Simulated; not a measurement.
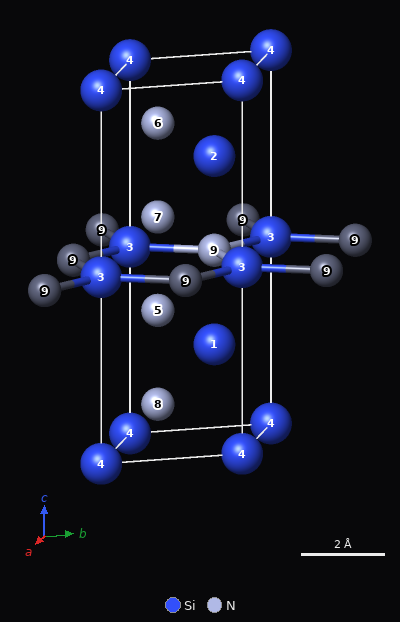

The structure as given in the input (ball-and-stick view of the cell of the calculation, seen slightly off an axis; neighbours outside the cell are drawn fainter; atoms are numbered from 1 in the order of the input).

## Si4N5: single-point calculation

System: Si4N5 (P-6m2, 9 atoms in the cell).
Method: DFT PBE, scalar-relativistic, plane waves, PAW, spin-polarised.

The structure was made by a generator, so it may or may not be a known phase. Figures and captions count atoms from 1; the log counts them from 0 in places.

The input:
```yaml
crystal:
  lattice:
    - [3.61956848, 0.0, 0.0]
    - [-1.80978424, 3.13463825, 0.0]
    - [0.0, 0.0, 9.27606504]
  atoms:
    - { symbol: Si, position: [0.33333333, 0.66666667, 0.247791] }
    - { symbol: Si, position: [0.33333333, 0.66666667, 0.752209] }
    - { symbol: Si, position: [0.0, 0.0, 0.5] }
    - { symbol: Si, position: [0.0, 0.0, 0.0] }
    - { symbol: "N", position: [0.66666667, 0.33333333, 0.37491899], spin: 1.0 }
    - { symbol: "N", position: [0.66666667, 0.33333333, 0.87639701], spin: 1.0 }
    - { symbol: "N", position: [0.66666667, 0.33333333, 0.62508101], spin: 1.0 }
    - { symbol: "N", position: [0.66666667, 0.33333333, 0.12360299], spin: 1.0 }
    - { symbol: "N", position: [0.33333333, 0.66666667, 0.5], spin: 1.0 }
basis:
  ecutwfc: 420
kpoints:
  mp_grid: { grid: [6, 6, 2] }
hamiltonian:
  xc: pbe
scf:
  occupations: { method: gaussian, width: 0.1 }
  lower_state_search: "off"
output:
  forces: true
  stress: true
  eigenvalues: true
  populations: true
magnetization:
  spin_polarized: true
```

Run on 1 thread of Intel Xeon (Sapphire Rapids), 64 GiB of memory available, shared host.

Launched with:
```bash
dft run input.yaml --threads 1 --pin off --max-ram 2560MiB --backend cpu --events-out ev --progress --plain --runs-dir out
```

What the program printed:
```
Engine: dft, x86_64-unknown-linux-gnu
Pseudopotentials: kind: paw
Pseudopotential: Si, paw, valence charge 4, recommended cutoff 420 eV (normal), Si.paw
Pseudopotential: N, paw, valence charge 5, recommended cutoff 420 eV (normal), N.paw
Functional definition: PBE
  parameter kappa = 0.804
  parameter beta = 0.06672455060314922
  exchange = pbe_x(kappa = kappa, mu = beta*pi^2/3)
  correlation = pbe_c(beta = beta)
Crystal: 9 atoms, lattice volume = 105.247 Å³
Basis set: ecut = 420 eV, 2035 PW (Γ), exchange–correlation on 50×50×128 points (8 copies of the dense FFT grid, shifted against one another)
Bands: 32, of which v1, the nominal top of the filled ones, is band 21 counted from 1 (20 counted from 0)
Symmetry: 12 space group operations
Space group: P-6m2 (ITA 187), of the structure as read, at distance tolerance 4.7e-5 Å
Magnetic group: BNS 187.209 (UNI 1439), of the structure as read, at distance tolerance 4.7e-5 Å
k-points: 14 of 72 (time reversal used)
Non-local potential: Si, projectors of the file, l = 0: 2, l = 1: 2, l = 2: 2
Non-local potential: N, projectors of the file, l = 0: 2, l = 1: 2, l = 2: 1
PAW form: soft (Blöchl's): semilocal exchange-correlation on the pseudo side does not see the compensation charge
PAW one-centre angular grid: Si, 110 points (default); XC on 64 Gauss nodes
PAW one-centre angular grid: N, 110 points (default); XC on 64 Gauss nodes
Initial density: superposition of atomic densities (chi_scale 0.1, normalization cell, long waves kept (reshape's long-wave potential 0.69 eV rms))
Starting moments: Σ|m| = 5 μB on 5 of 9 sites
Initial wavefunctions: pseudopotential atomic-orbital guess
Functional: x = pbe(κ = 0.804, μ = 0.2195149727645171), c = pbe(β = 0.06672455060314922)
SCF iter   1: F=—  HF=-4448.610568 eV  |F-HF|=—  |Δ(HF+E_count)|=         —  Δρ=4.15e-2 (↑2.53e-2 ↓4.15e-2)  dr2=8.92e0  dr2_m=3.62e-1  M=2.828 μB ∫|m|=2.975 μB  β_m=0.30  ethr=3.10e-3  ⟨swp⟩=6.1  Hψ=3922  notcnv=0
preconditioner: auto → Kerker (q_TF=auto, 2.332 Å⁻¹)  [metal: Δε(μ)=0.039 eV  Ē_g=9.796 eV  σ=0.100 eV  W_gap=0.22  n_scr=24 (ndim 8)  ℏωp=23.2 eV  f_vac=0.000  D(μ)=5.07/eV (n_scr^D=50)]
spin=Collinear: Kerker preconditioning applied to the charge; magnetization (m = ρ↑ − ρ↓) channel mixes plain (no charge-response kernel on spin).
SCF iter   2: F=—  HF=-4447.979391 eV  |F-HF|=—  |Δ(HF+E_count)|=   6.31e-1  Δρ=3.01e-2 (↑2.11e-2 ↓3.01e-2)  dr2=1.70e0  dr2_m=4.11e-1  M=2.096 μB ∫|m|=2.338 μB  β_m=0.30  ethr=3.10e-3  ⟨swp⟩=2.4  Hψ=1628  notcnv=0  defer=111
SCF iter   3: F=—  HF=-4447.892633 eV  |F-HF|=—  |Δ(HF+E_count)|=   8.68e-2  Δρ=2.16e-2 (↑2.16e-2 ↓1.99e-2)  dr2=8.70e-1  dr2_m=3.21e-1  M=1.786 μB ∫|m|=2.023 μB  β_m=0.30  ethr=3.10e-3  ⟨swp⟩=2.1  Hψ=1093  notcnv=0  defer=111
SCF iter   4: F=—  HF=-4447.914117 eV  |F-HF|=—  |Δ(HF+E_count)|=   2.15e-2  Δρ=2.06e-2 (↑2.06e-2 ↓1.56e-2)  dr2=1.89e-1  dr2_m=2.84e-1  M=1.404 μB ∫|m|=1.684 μB  β_m=0.30  ethr=2.12e-3  ⟨swp⟩=1.6  Hψ=912  notcnv=0  defer=113
SCF iter   5: F=—  HF=-4447.975739 eV  |F-HF|=—  |Δ(HF+E_count)|=   6.16e-2  Δρ=1.50e-2 (↑1.50e-2 ↓1.50e-2)  dr2=6.11e-3  dr2_m=2.16e-1  M=1.158 μB ∫|m|=1.448 μB  β_m=0.30  ethr=4.61e-4  ⟨swp⟩=2.7  Hψ=1591  notcnv=0  defer=108
SCF iter   6: F=—  HF=-4448.042824 eV  |F-HF|=—  |Δ(HF+E_count)|=   6.71e-2  Δρ=1.35e-2 (↑1.35e-2 ↓1.33e-2)  dr2=1.67e-2  dr2_m=1.72e-1  M=0.949 μB ∫|m|=1.235 μB  β_m=0.30  ethr=1.49e-5  ⟨swp⟩=2.1  Hψ=1308  notcnv=0  defer=108
SCF iter   7: F=—  HF=-4448.092324 eV  |F-HF|=—  |Δ(HF+E_count)|=   4.95e-2  Δρ=1.14e-2 (↑1.12e-2 ↓1.14e-2)  dr2=3.48e-3  dr2_m=1.22e-1  M=0.834 μB ∫|m|=1.083 μB  β_m=0.30  ethr=1.49e-5  ⟨swp⟩=2.1  Hψ=1274  notcnv=0  defer=108
SCF iter   8: F=—  HF=-4448.127203 eV  |F-HF|=—  |Δ(HF+E_count)|=   3.49e-2  Δρ=9.42e-3 (↑9.42e-3 ↓9.41e-3)  dr2=5.43e-4  dr2_m=8.53e-2  M=0.756 μB ∫|m|=0.960 μB  β_m=0.30  ethr=8.49e-6  ⟨swp⟩=2.0  Hψ=1320  notcnv=0  defer=108
SCF iter   9: F=—  HF=-4448.151361 eV  |F-HF|=—  |Δ(HF+E_count)|=   2.42e-2  Δρ=8.02e-3 (↑8.02e-3 ↓7.92e-3)  dr2=2.99e-3  dr2_m=6.09e-2  M=0.686 μB ∫|m|=0.851 μB  β_m=0.30  ethr=1.32e-6  ⟨swp⟩=2.0  Hψ=1377  notcnv=0  defer=108
Mixer restart at iter 9: flushing history
spin-set hold released at iteration 9 (site moments contracting): the magnetisation degrees of freedom join the quasi-Newton model from the next iteration; the mixer history was flushed
SCF iter  10: F=—  HF=-4448.168180 eV  |F-HF|=—  |Δ(HF+E_count)|=   1.68e-2  Δρ=6.77e-3 (↑6.77e-3 ↓6.61e-3)  dr2=1.28e-3  dr2_m=4.29e-2  M=0.632 μB ∫|m|=0.765 μB  β_m=0.44  ethr=1.32e-6  ⟨swp⟩=2.0  Hψ=1385  notcnv=0  defer=108
SCF iter  11: F=—  HF=-4448.204864 eV  |F-HF|=—  |Δ(HF+E_count)|=   3.67e-2  Δρ=3.36e-3 (↑3.36e-3 ↓3.13e-3)  dr2=1.24e-2  dr2_m=8.87e-3  M=0.403 μB ∫|m|=0.445 μB  β_m=0.53  ethr=1.32e-6  ⟨swp⟩=3.2  Hψ=1818  notcnv=0  defer=108
SCF iter  12: F=—  HF=-4448.212923 eV  |F-HF|=—  |Δ(HF+E_count)|=   8.06e-3  Δρ=1.40e-3 (↑1.40e-3 ↓1.16e-3)  dr2=5.32e-4  dr2_m=1.38e-3  M=0.223 μB ∫|m|=0.236 μB  β_m=0.76  ethr=1.32e-6  ⟨swp⟩=3.3  Hψ=1763  notcnv=0  defer=108
SCF iter  13: F=—  HF=-4448.214377 eV  |F-HF|=—  |Δ(HF+E_count)|=   1.45e-3  Δρ=1.00e-3 (↑8.26e-4 ↓1.00e-3)  dr2=5.89e-4  dr2_m=6.87e-4  M=0.162 μB ∫|m|=0.179 μB  β_m=0.88  ethr=1.30e-6  ⟨swp⟩=2.0  Hψ=1464  notcnv=0  defer=100
SCF iter  14: F=—  HF=-4448.215233 eV  |F-HF|=—  |Δ(HF+E_count)|=   8.56e-4  Δρ=1.05e-3 (↑1.05e-3 ↓5.93e-4)  dr2=1.70e-3  dr2_m=3.77e-4  M=0.121 μB ∫|m|=0.139 μB  β_m=0.91  ethr=1.30e-6  ⟨swp⟩=2.0  Hψ=1377  notcnv=0  defer=100
SCF iter  15: F=—  HF=-4448.215632 eV  |F-HF|=—  |Δ(HF+E_count)|=   3.99e-4  Δρ=3.41e-4 (↑3.41e-4 ↓3.37e-4)  dr2=1.62e-5  dr2_m=1.08e-4  M=0.063 μB ∫|m|=0.076 μB  β_m=0.96  ethr=1.30e-6  ⟨swp⟩=2.0  Hψ=1444  notcnv=0  defer=100
SCF iter  16: F=—  HF=-4448.215875 eV  |F-HF|=—  |Δ(HF+E_count)|=   2.43e-4  Δρ=9.76e-5 (↑9.32e-5 ↓9.76e-5)  dr2=1.47e-5  dr2_m=5.53e-6  M=0.012 μB ∫|m|=0.015 μB  β_m=0.96  ethr=3.96e-8  ⟨swp⟩=3.2  Hψ=1797  notcnv=0  defer=101
SCF iter  17: F=—  HF=-4448.215897 eV  |F-HF|=—  |Δ(HF+E_count)|=   2.24e-5  Δρ=5.34e-5 (↑5.34e-5 ↓3.07e-5)  dr2=5.76e-6  dr2_m=5.64e-7  M=0.003 μB ∫|m|=0.003 μB  β_m=0.85  ethr=3.58e-8  ⟨swp⟩=2.0  Hψ=1358  notcnv=0  defer=101
SCF iter  18: F=—  HF=-4448.215897 eV  |F-HF|=—  |Δ(HF+E_count)|=   3.65e-7  Δρ=1.46e-5 (↑1.46e-5 ↓1.07e-5)  dr2=4.80e-7  dr2_m=1.05e-7  M=0.000 μB ∫|m|=0.001 μB  β_m=0.92  ethr=1.40e-8  ⟨swp⟩=2.2  Hψ=1259  notcnv=0  defer=101
iter 19 did not close the SCF: its close was put off for a magnetic moment that had not settled (scf_convergence_deferred on its scf_iter line)
SCF iter  19: F=-4448.215897 eV  HF=-4448.215897 eV  |F-HF|=3.20e-8  |Δ(HF+E_count)|=   9.45e-8  Δρ=3.66e-6 (↑3.66e-6 ↓2.35e-6)  dr2=3.97e-8  dr2_m=6.28e-9  M=-0.000 μB ∫|m|=0.000 μB  β_m=0.96  ethr=2.44e-10  ⟨swp⟩=8.2  Hψ=4220  notcnv=0
iter 20 did not close the SCF: its close was put off for a magnetic moment that had not settled (scf_convergence_deferred on its scf_iter line)
SCF iter  20: F=-4448.215897 eV  HF=-4448.215897 eV  |F-HF|=5.32e-9  |Δ(HF+E_count)|=   6.79e-9  Δρ=1.25e-6 (↑8.34e-7 ↓1.25e-6)  dr2=6.11e-9  dr2_m=4.10e-10  M=0.000 μB ∫|m|=0.000 μB  β_m=0.98  ethr=9.69e-11  ⟨swp⟩=1.9  Hψ=2536  notcnv=0
iter 21 did not close the SCF: its close was put off for a magnetic moment that had not settled (scf_convergence_deferred on its scf_iter line)
SCF iter  21: F=-4448.215897 eV  HF=-4448.215897 eV  |F-HF|=2.27e-9  |Δ(HF+E_count)|=  2.86e-10  Δρ=7.25e-7 (↑7.25e-7 ↓4.73e-7)  dr2=2.51e-9  dr2_m=1.23e-10  M=0.000 μB ∫|m|=0.000 μB  β_m=0.96  ethr=1.49e-11  ⟨swp⟩=1.3  Hψ=2284  notcnv=0
iter 22 did not close the SCF: its close was put off for a magnetic moment that had not settled (scf_convergence_deferred on its scf_iter line)
SCF iter  22: F=-4448.215897 eV  HF=-4448.215897 eV  |F-HF|=3.04e-10  |Δ(HF+E_count)|=  5.46e-12  Δρ=3.39e-7 (↑3.39e-7 ↓1.91e-7)  dr2=3.57e-10  dr2_m=4.25e-11  M=0.000 μB ∫|m|=0.000 μB  β_m=0.98  ethr=6.12e-12  ⟨swp⟩=1.0  Hψ=1796  notcnv=0
SCF iter  23: F=-4448.215897 eV  HF=-4448.215897 eV  |F-HF|=1.10e-10  |Δ(HF+E_count)|=  5.09e-11  Δρ=2.05e-7 (↑1.21e-7 ↓2.05e-7)  dr2=1.24e-10  dr2_m=5.92e-12  M=0.000 μB ∫|m|=0.000 μB  ethr=1.00e-12  ⟨swp⟩=1.0  Hψ=2014  notcnv=0
WARN: the starting moments were not kept: the SCF closed with an absolute magnetisation of 1.2e-5 μB, where they sum to 5 μB in size (5 sites). That is at most 0.1 of that sum. Measured as dr2_m measures the in/out step, that magnetisation stands 2.8e-11 eV from none, at or under the dr2_threshold of 1.0e-7 eV: it is no larger than a step whose dr2_m would equal this threshold. The system may hold no moment; this SCF shows only that its start led to no more than that. To try another start: raise the starting moments (crystal.atoms[].spin, magnetization.per_species, magnetization.initial_magnetization, or on a non-collinear deck that types none of these the spinor_matrix: blocks that start its atoms; where the total moment is fixed, keep their sum and leave initial_magnetization as it is; typed ones take the place of any that the run laid by itself, positive ones on a crystal's lanthanoids without a Hubbard term where scf.initial_density.shell_occupations: [] is typed) or, if the notice of its spin-set hold's release reads "site moments contracting" or "site moments show no strong build", lengthen the hold (scf.mixing.spin_hold: { on: { confirm: 4 } }). Each may lead to a state that holds a moment. A second SCF, from the converged charge density, with the starting moments and any scf.initial_density.shell_occupations laid on it anew, would have followed, and was not run: the deck does not ask for one (magnetization.retry_lost_moments is false, the default). To let it run, set magnetization.retry_lost_moments: true and run the deck again, where that key's refused combinations let it; where memory then withholds it, that run's warning says so.
SCF 1 converged in 23 iterations: F = -4448.215897 eV  dr2 = 1.24e-10
  greatest PAW one-centre occupation: 0.843 electrons in one spin orbital (limit 2), on the N atom at site 7 (counted from 0), in its partial waves of l = 0
```

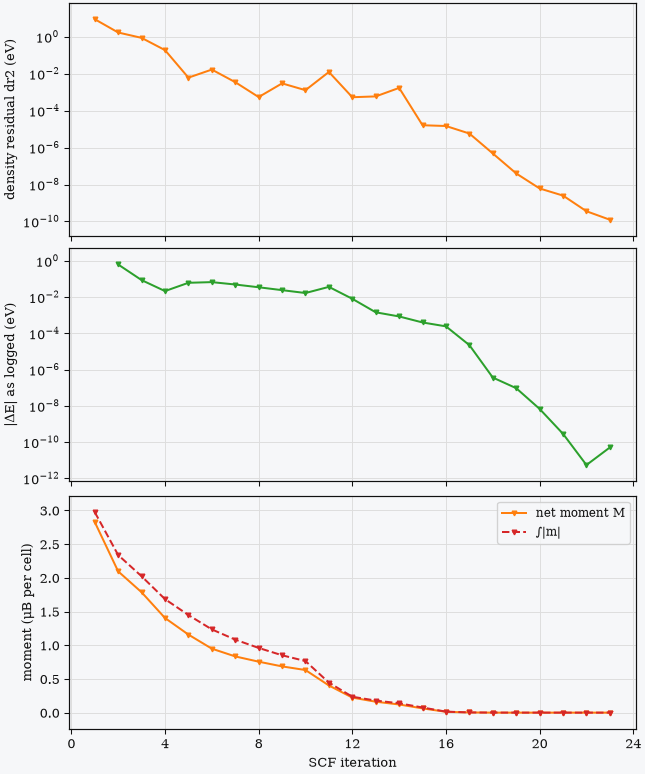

Convergence of the self-consistent field: density residual dr2, size of the energy change and magnetic moment against the SCF iteration. The residual falls unevenly and jumps up by a factor of two or more 4 times on the way down. The net moment goes from 2.8 to 0.0 μB per cell, and ∫|m| falls to zero.

```
SCF converged after 23 iterations
Magnetization: 0.0000 μB (20.5000 up, 20.5000 down)
Absolute magnetization: 0.0000 μB (∫|ρ↑−ρ↓|, with the PAW one-centre terms)
Spin contamination: 0.0000 ħ² per cell (⟨S²⟩ above its minimum at these occupations)
Per-site moments (μB) at R_I (Å): [(3.8929678275727546e-7, 0.965046673665261), (3.8929678270564774e-7, 0.9650466736652612), (-2.369510649007295e-7, 0.8620255193573961), (3.79095923395426e-7, 0.9832452532207557), (4.66810174669244e-7, 0.9572141568238348), (1.9788193435548125e-6, 0.9459032338622375), (4.668101747146636e-7, 0.9572141568238348), (1.9788193435237954e-6, 0.9459032338622375), (3.7391562166571833e-6, 0.8620255193573961)]
Free energy (F): -4448.215897 eV
Harris-Foulkes:  -4448.215897 eV  (|F-HF|=1.10e-10)
Internal energy: -4448.186870 eV  (E = F + TS)
E sigma→0 (E₀):  -4448.201384 eV
Entropy (-TS):   -0.029027 eV (-3.225 meV/atom)
Fermi energy:    8.598766 eV
--- Per-component energies (eV) ---
  E_band       = 76.181509
  E_kinetic    = 767.108245
  E_local      = -1168.021020  (includes V_loc(G=0)·N_el)
  E_nonlocal   = 331.110202
  E_hartree    = 396.680720
  E_xc         = -510.493626
  E_vxc        = -554.637199  (∫ρ·V_xc dr)
  E_paw        = -2675.231625  (= ΣΔE_a)
  E_vpaw       = -92.740649  (= ΣTr[D̂ρ^β])
  E_aug_tail   = 0.000456  (compensation charges beyond the density's cutoff)
  E_ewald      = -1589.340223
  E_smearing   = -0.029027  (= −TS)
  E_closure    = -0.000000  (closes the sum)
  Σ components = -4448.215897   (vs F -4448.215897, Δ=0.00e0)
--- Forces (eV/Å), atoms counted from 1 ---
  atom   1  Si     0.00000000     0.00000000     1.98354094
  atom   2  Si     0.00000000     0.00000000    -1.98354094
  atom   3  Si    -0.00000000    -0.00000000     0.00000000
  atom   4  Si     0.00000000    -0.00000000     0.00000000
  atom   5  N      0.00000000    -0.00000000    -2.60546510
  atom   6  N      0.00000000    -0.00000000     0.53191359
  atom   7  N      0.00000000    -0.00000000     2.60546510
  atom   8  N      0.00000000    -0.00000000    -0.53191359
  atom   9  N      0.00000000    -0.00000000     0.00000000
  max |Σ_I F_I| component: 3.38e-16 eV/Å
--- Stress (GPa, compression-positive) ---
      -20.740845       0.000000       0.000000
        0.000000     -20.740845       0.000000
        0.000000       0.000000      -9.424864
  P = ⅓ Tr σ = -16.9689 GPa (-169.689 kbar)
--- Band table (eV; the first three rows and the last of 28) ---
  k-point 0 ↑: bands = ["-9.1686", "-7.6376", "-6.8335", "-4.6724", "-3.2634", "0.9862", "3.2138", "3.3237", "4.0363", "4.0363", "4.8851", "4.8851", "5.0723", "5.6398", "5.6398", "5.8864", "6.0148", "6.0148", "7.1432", "7.1432", "7.2101", "7.5231", "9.0243", "10.0153", "10.2116", "10.2116", "11.5817", "11.5817", "11.6640", "12.7176", "12.8429", "13.4607"]
  k-point 1 ↑: bands = ["-9.1268", "-7.9400", "-6.0732", "-5.4496", "-3.0047", "1.7527", "2.2821", "3.1863", "4.0936", "4.0936", "4.7112", "4.7112", "4.9413", "5.6258", "5.6258", "5.7833", "6.4709", "6.4709", "6.7735", "6.7735", "7.6778", "8.5959", "8.7188", "9.8192", "10.2341", "10.2341", "10.9503", "11.6931", "11.6931", "11.9166", "13.4083", "13.4083"]
  k-point 2 ↑: bands = ["-8.8685", "-7.4180", "-6.6184", "-4.5180", "-3.5805", "0.8265", "1.7528", "2.2630", "3.1305", "3.2898", "4.5605", "4.6401", "5.2246", "5.3255", "5.4501", "5.5430", "6.9084", "6.9718", "7.0874", "7.1669", "7.6974", "8.5972", "9.3048", "10.0766", "10.1548", "10.4356", "10.8895", "11.6410", "12.2367", "12.3478", "13.3043", "14.0069"]
  k-point 13 ↓: bands = ["-6.6840", "-6.4615", "-6.2693", "-4.7565", "-4.3668", "-1.0614", "-0.2151", "-0.0331", "1.2117", "2.3239", "3.0191", "3.0534", "3.5120", "3.6127", "5.4851", "6.4158", "7.9297", "7.9532", "8.5753", "8.7666", "8.9514", "9.1935", "9.2874", "10.3670", "11.4398", "11.6113", "11.6844", "12.0329", "12.7662", "13.0649", "13.1561", "13.2257"]
--- Löwdin populations: 9 sites ---
  site symbol       q [e]    m [muB]
     0     Si      3.2535     0.0000
     1     Si      3.2535     0.0000
     2     Si      2.9701    -0.0000
     3     Si      3.3523     0.0000
     4      N      5.5355     0.0000
     5      N      5.5369     0.0000
     6      N      5.5355     0.0000
     7      N      5.5369     0.0000
     8      N      5.5752     0.0000
  spilling = 0.010992 (of n_electrons = 41.000000)
```

File populations.tsv:
```
# site	symbol	l	j	q_up	q_dn
# orbitals = lowdin
# n_electrons = 41.000000
# spilling = 0.010992
0	Si	0_3S	-	0.775157	0.775157
0	Si	1_3P	-	0.851575	0.851575
1	Si	0_3S	-	0.775157	0.775157
1	Si	1_3P	-	0.851575	0.851575
2	Si	0_3S	-	0.582447	0.582447
2	Si	1_3P	-	0.902625	0.902625
3	Si	0_3S	-	0.801263	0.801263
3	Si	1_3P	-	0.874878	0.874878
4	N	0_2S	-	0.904959	0.904959
4	N	1_2P	-	1.862781	1.862780
5	N	0_2S	-	0.907932	0.907932
5	N	1_2P	-	1.860516	1.860514
6	N	0_2S	-	0.904959	0.904959
6	N	1_2P	-	1.862781	1.862780
7	N	0_2S	-	0.907932	0.907932
7	N	1_2P	-	1.860516	1.860514
8	N	0_2S	-	0.851488	0.851487
8	N	1_2P	-	1.936134	1.936130
```

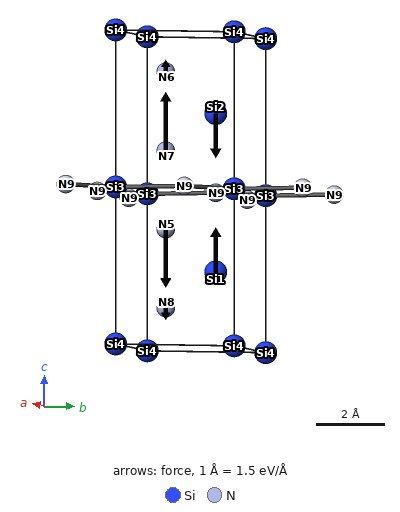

Forces on the atoms as black arrows (ball-and-stick view of the cell of the calculation, seen at an oblique angle; neighbours outside the cell are drawn fainter; atoms are numbered from 1 in the order of the input). The largest act on N5, N7 (2.61 eV/Å); Si1, Si2 (1.98 eV/Å). The geometry is not a stationary point of this energy.

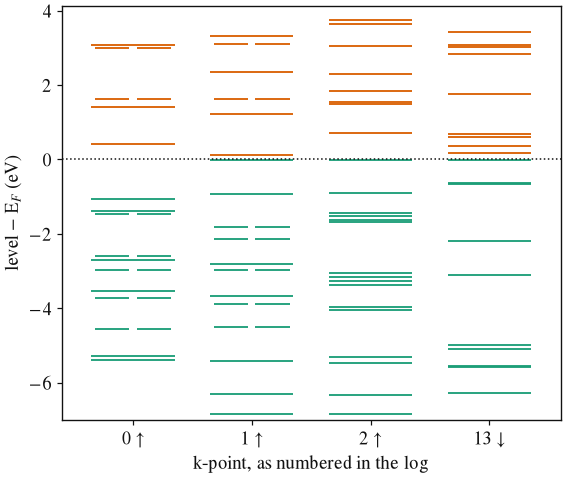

Kohn–Sham levels near the Fermi level (dotted) at the few k-points that the log prints; levels within 0.02 eV of each other stand side by side. The system is metallic on the full mesh.

Key numbers:

| quantity | value |
| --- | --- |
| outcome | converged |
| space group (tolerance 0.01 Å) | P-6m2 (187) |
| electrons treated | 41 |
| free energy | −4448.2159 eV |
| Fermi energy | 8.599 eV |
| gap on the k-point mesh | none (metallic) |
| net moment of the cell | 0.00 μB |
| integrated absolute moment | 0.00 μB |
| pressure | −16.97 GPa |
| largest force (length of the vector) | 2.605 eV/Å |
| wall time | 26 s |
| peak memory | 0.41 GiB |

Warnings of the run: some starting moments were not kept.
